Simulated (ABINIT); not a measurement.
# A GW chain in ABINIT: MgF2 (Sellaite), part 3 of 3

How does a plane-wave GW calculation on MgF2 (Sellaite) run from the first input to the gap?

ABINIT 10.8.3; PBE and many-body steps on it, plane waves. Known limits of the many-body steps: not at the basis limit; coarse k mesh.

So far. Step 3 (Bands along the symmetry lines): The gap is 7.152 eV, as in the run before at this level. Step 4 (Empty states on the mesh, 4×4×4 mesh, 111 bands): On this mesh the gap is 7.152 eV.

### Step 5. Screening, 4×4×4 mesh, 101 bands, screening to 130.6 eV

The RPA dielectric matrix is built and inverted for each q.

This step: RPA screening on PBE, plane waves, norm-conserving pseudopotentials.

The input, run.abi:

```
acell 3*1.0 Angstrom
rprim 
  4.625000000000 0.000000000000 0.000000000000
  0.000000000000 4.625000000000 0.000000000000
  0.000000000000 0.000000000000 3.052000000000
ntypat 2
znucl 12 9
natom 6
typat 1 1 2 2 2 2
xred 
  0.000000000000 0.000000000000 0.000000000000
  0.500000000000 0.500000000000 0.500000000000
  0.303000000000 0.303000000000 0.000000000000
  0.197000000000 0.803000000000 0.500000000000
  0.697000000000 0.697000000000 0.000000000000
  0.803000000000 0.197000000000 0.500000000000
pp_dirpath "pseudos"
pseudos "Mg.upf, F.upf"
ecut 38
ngkpt 4 4 4
nshiftk 1
shiftk 0 0 0
kptopt 1
chksymbreak 0
istwfk *1
occopt 1
irdwfk 1
optdriver 3
nband 101
ecuteps 4.8
inclvkb 2
awtr 1
symchi 1
indata_prefix "in"
outdata_prefix "out"
tmpdata_prefix "tmp"
```

Started as:

```bash
OMP_NUM_THREADS=1 mpirun -n 4 abinit run.abi > log
```

Numbers of over 12 decimals in the logs are rounded to 6 here.

Output:

```text
.Version 10.8.3 of ABINIT. v10.8.2 released Aug 2026.

 Symmetries : space group P4_2/m n m (#136); Bravais tP (primitive tetrag.)
[... echo of the input left out ...]
== DATASET  1 ==================================================================
-   mpi_nproc: 4, omp_nthreads: 1 (-1 if OMP is not activated)

--- !DatasetInfo
iteration_state: {dtset: 1, }
dimensions: {natom: 6, nkpt: 18, mband: 101, nsppol: 1, nspinor: 1, nspden: 1, mpw: 4960, }
cutoff_energies: {ecut:  38.0, pawecutdg:  -1.0, }
electrons: {nelect:   4.80000000E+01, charge:   0.00000000E+00, occopt:   1.00000000E+00, tsmear:   1.00000000E-02, }

 SCREENING: Calculation of the susceptibility and dielectric matrices

 Based on a program developped by R.W. Godby, V. Olevano, G. Onida, and L. Reining.
 Incorporated in ABINIT by V. Olevano, G.-M. Rignanese, and M. Torrent.
.Using double precision arithmetic ; gwpc =  8

[... cell and pseudopotentials left out ...]
--------------------------------------------------------------------------------

 ==== K-mesh for the wavefunctions ====
 Number of points in the irreducible wedge :    18
[... list of points left out ...]
 Together with 16 symmetry operations and time-reversal symmetry
 yields    64 points in the full Brillouin Zone.

 ==== Q-mesh for the screening function ====
 Number of points in the irreducible wedge :    18
[... list of points left out ...]
 Together with 16 symmetry operations and time-reversal symmetry
 yields    64 points in the full Brillouin Zone.

 setmesh: FFT mesh size selected  =    36x   36x   24
          total number of points  =        31104

 vcoul_init : cutoff-mode = AUXILIARY_FUNCTION
 q-points for optical limit:   1
     1)      0.000010    0.000020    0.000030

- screening: taking advantage of time-reversal symmetry
- Maximum band index for partially occupied states nbvw = 24
- Remaining bands to be divided among processors   nbcw = 77
- Number of bands treated by each node ~19

 Number of electrons calculated from density =   48.0000; Expected =   48.0000
 average of density, n =  0.108952
 r_s =    1.2988
 omega_plasma =   31.8401 [eV]

 calculating chi0 at frequencies [eV] :
  1    0.000000E+00    0.000000E+00
  2    0.000000E+00    3.184006E+01

--------------------------------------------------------------------------------
  q-point number  1        q = ( 0.000000, 0.000000, 0.000000) [r.l.u.]
--------------------------------------------------------------------------------
[... chi0 elements left out ...]
 For q-point:  0.000010 0.000020 0.000030
  dielectric constant =   1.9412
  dielectric constant without local fields =   2.0336

  Average fulfillment of the sum rule on Im[epsilon] for q-point    1 :     41.21  [%]
[... wings left out ...]
  q-point number  2        q = ( 0.250000, 0.000000, 0.000000) [r.l.u.]
--------------------------------------------------------------------------------
[... chi0 elements left out ...]
  Average fulfillment of the sum rule on Im[epsilon] for q-point    2 :     52.47  [%]

 [... 16 further q-points ...]
```

Elapsed: 3.6 min, on 4 MPI ranks of Arm Neoverse V1, shared host; peak memory 2.1 GiB.

This step gave:

```yaml
eps_infinity_with_local_fields_on_this_mesh_along_the_program_s_q_direction: 1.941
the_same_without_local_fields: 2.034
plasma_frequency: 31.84 eV
plane_waves_in_the_screening_matrix: 217
```

Local fields lower ε∞ by 5 %. On a Γ-centred mesh this coarse the value itself is usually too large, while a short band sum pulls it down.

### Step 6. Self-energy, 4×4×4 mesh, 101 bands, screening to 130.6 eV

The self-energy is evaluated for the states that the input lists, and the levels follow from it, in one-shot runs by the linearised quasiparticle equation.

This step: G0W0 on PBE, plane waves, norm-conserving pseudopotentials.

Changes to run.abi since step 5:

```diff
@@ -27,8 +27,15 @@
 irdwfk 1
-optdriver 3
+optdriver 4
 nband 101
+gwcalctyp 0
+ecutsigx 38
+symsigma 1
+nkptgw 1
+kptgw 
+  0.0000000000 0.0000000000 0.0000000000
+bdgw 
+  22 27
 ecuteps 4.8
-inclvkb 2
-awtr 1
-symchi 1
+irdscr 1
+ppmodel 1
 indata_prefix "in"
```

Output:

```text
.Version 10.8.3 of ABINIT. v10.8.2 released Aug 2026.

 Symmetries : space group P4_2/m n m (#136); Bravais tP (primitive tetrag.)
[... echo of the input left out ...]
== DATASET  1 ==================================================================
-   mpi_nproc: 4, omp_nthreads: 1 (-1 if OMP is not activated)

--- !DatasetInfo
iteration_state: {dtset: 1, }
dimensions: {natom: 6, nkpt: 18, mband: 101, nsppol: 1, nspinor: 1, nspden: 1, mpw: 4960, }
cutoff_energies: {ecut:  38.0, pawecutdg:  -1.0, }
electrons: {nelect:   4.80000000E+01, charge:   0.00000000E+00, occopt:   1.00000000E+00, tsmear:   1.00000000E-02, }

 SIGMA: Calculation of the GW corrections

 Based on a program developped by R.W. Godby, V. Olevano, G. Onida, and L. Reining.
 Incorporated in ABINIT by V. Olevano, G.-M. Rignanese, and M. Torrent.
.Using double precision arithmetic ; gwpc =  8

[... cell and pseudopotentials left out ...]
--------------------------------------------------------------------------------

 ==== K-mesh for the wavefunctions ====
 Number of points in the irreducible wedge :    18
[... list of points left out ...]
 Together with 16 symmetry operations and time-reversal symmetry
 yields    64 points in the full Brillouin Zone.

 ==== Q-mesh for screening function ====
 Number of points in the irreducible wedge :    18
[... list of points left out ...]
 Together with 16 symmetry operations and time-reversal symmetry
 yields    64 points in the full Brillouin Zone.

 vcoul_init : cutoff-mode = AUXILIARY_FUNCTION
 q-points for optical limit:   1
     1)      0.000010    0.000020    0.000030
 setmesh: FFT mesh size selected  =    50x   50x   36
          total number of points  =        90000

 Number of electrons calculated from density =   48.0000; Expected =   48.0000
 average of density, n =  0.108952
 r_s =    1.2988
 omega_plasma =   31.8401 [eV]

 === KS Band Gaps ===
  >>>> For spin  1
   Minimum direct gap =   7.1515 [eV], located at k-point      :   0.0000  0.0000  0.0000
   Fundamental gap    =   7.1515 [eV], Top of valence bands at :   0.0000  0.0000  0.0000
                                       Bottom of conduction at :   0.0000  0.0000  0.0000
 SIGMA fundamental parameters:
 PLASMON POLE MODEL  1
 number of plane-waves for SigmaX                 4905
 number of plane-waves for SigmaC and W            217
 number of plane-waves for wavefunctions          4905
 number of bands                                   101
 number of independent spin polarizations            1
 number of spinorial components                      1
 number of k-points in IBZ                          18
 number of q-points in IBZ                          18
 number of symmetry operations                      16
 number of k-points in BZ                           64
 number of q-points in BZ                           64
 number of frequencies for dSigma/dE                 9
 frequency step for dSigma/dE [eV]                0.25
 number of omega for Sigma on real axis              0
 max omega for Sigma on real axis  [eV]           0.00
 zcut for avoiding poles [eV]                     0.10

 EPSILON^-1 parameters (SCR file):
 dimension of the eps^-1 matrix on file            217
 dimension of the eps^-1 matrix used               217
 number of plane-waves for wavefunctions          4905
 number of bands                                   101
 number of q-points in IBZ                          18
 number of frequencies                               2
 number of real frequencies                          1
 number of imag frequencies                          1

 matrix elements of self-energy operator (all in [eV])

 Perturbative Calculation

--- !SelfEnergy_ee
iteration_state: {dtset: 1, }
kpoint     : [   0.000,    0.000,    0.000, ]
spin       : 1
KS_gap     :    7.151
QP_gap     :   11.137
Delta_QP_KS:    3.986
data: !SigmaeeData |
     Band     E0 <VxcDFT>   SigX SigC(E0)      Z dSigC/dE  Sig(E)    E-E0       E
       22  -0.260 -23.179 -30.856   4.835   0.836  -0.196 -25.555  -2.376  -2.636
       23  -0.260 -23.179 -30.856   4.835   0.836  -0.196 -25.555  -2.376  -2.636
       24   0.068 -23.230 -31.033   4.936   0.835  -0.198 -25.624  -2.394  -2.326
       25   7.219 -11.043  -6.580  -2.696   0.901  -0.110  -9.451   1.592   8.811
       26  12.373 -10.209  -5.029  -2.985   0.900  -0.111  -8.233   1.976  14.349
       27  12.373 -10.209  -5.029  -2.985   0.900  -0.111  -8.233   1.976  14.349

== END DATASET(S) ==============================================================
================================================================================

 -outvars: echo values of variables after computation  --------
           etotal      0.0000000000E+00
            nband         101
             nkpt          18
          spgroup         136
 [... the other variables as echoed above ...]

 Calculation completed.
```

Run time: 11 s. Hardware: 4 MPI ranks; peak memory 1.4 GiB; 44 s of CPU time.

This step gave:

| Property | Result |
| --- | --- |
| G0W0 gap on the points computed | 11.14 eV |
| starting gap on the mesh | 7.152 eV |
| k of the valence top | 0, 0, 0 |
| k of the conduction bottom | 0, 0, 0 |
| Z at the valence top | 0.835 |
| Z at the conduction bottom | 0.901 |
| least direct G0W0 gap on the computed points | 11.14 eV |

The gap on the mesh goes from 7.15 eV to 11.14 eV, a correction of +3.99 eV.

Limits: finite bands, cutoff and mesh; coarse k mesh. v1 is the top filled band, c1 the lowest empty one. Levels before and after the correction, in eV, zero at the valence-band top of each column:

```csv
,conduction bottom,valence top
Kohn-Sham,7.15,0.00
G0W0,11.14,0.00
```

```
             level  energy (eV)
Kohn-Sham  Γ v3-v2       -0.327
Kohn-Sham     Γ v1        0.000
Kohn-Sham     Γ c1        7.152
Kohn-Sham  Γ c2-c3       12.305
     G0W0  Γ v3-v2       -0.310
     G0W0     Γ v1        0.000
     G0W0     Γ c1       11.137
     G0W0  Γ c2-c3       16.675
```

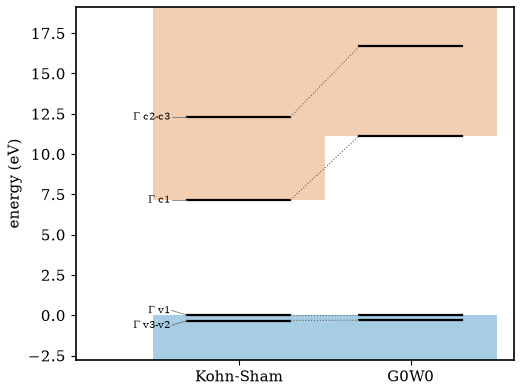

Levels before and after the correction. Shaded: valence and conduction bands.

### Step 7. Where the time went

Times are wall times on 4 MPI ranks of Arm Neoverse V1, shared host, good to a factor of about two.

```csv
step,time,share,memory (GiB)
ground state,41 s,10 %,0.35
bands along the symmetry lines,56 s,14 %,0.43
empty states on the mesh,73 s,19 %,0.43
screening,3.6 min,54 %,2.1
self-energy,11 s,3 %,1.4
```

### Step 8. Summary of results

```
PBE gap              : 7.15 eV, direct
G0W0 gap on the mesh : 11.14 eV
GW settings          : 4×4×4 mesh, 101 bands, screening to 130.6 eV, Godby-Needs plasmon pole
known limits         : not at the basis limit; coarse k mesh
```

What this shows: G0W0 moves the gap on the mesh from 7.15 eV to 11.14 eV (+3.99 eV), with Z of 0.83 and 0.90 at the edges. Local fields lower the RPA ε∞ on this mesh from 2.03 to 1.94; a Γ-centred mesh this coarse tends to raise both, most where the direct gap is narrow, while a short band sum lowers them. Only 1 of the mesh's irreducible points was corrected, so a valley elsewhere could overtake. The dearest step here is «screening». Bands and cutoff are finite, so the gap is not at the basis limit. The miss can reach some tenths of an eV and take either sign; the mesh is an error of its own. In the G0W0 run levels were corrected at 1 k point alone, so a gap called «on the mesh» is the least over those, and an edge elsewhere would be missed. The 4×4×4 mesh is coarse for this cell, which bears on the long-range parts of exchange and screening.

[Paths, hosts, dates, memory and timing lines, banners, echoed tables and standing remarks are left out of the program output.]

[Logs are printed without paths, hosts, clocks, repeated set-up lines and the standing remarks that a program may print on its own settings, such as how far it seeks lower states.]

[Runs of the session that timed out or met a known fault of the program may be left out.]

[Hosts, paths, dates, database ids (printed as entryN), source tags and the programs' standing remarks are cut or masked in the printed files.]

[G0W0 gaps are taken among the corrected bands and points alone; a level outside them can change the order at an edge.]

[Where the unnamed code stands beside ABINIT at settings called matched, ABINIT's density can come from a denser mesh and the files from another edition; pairs whose starting gaps differed by over 0.03 eV were left out, so agreement reads better than it is.]
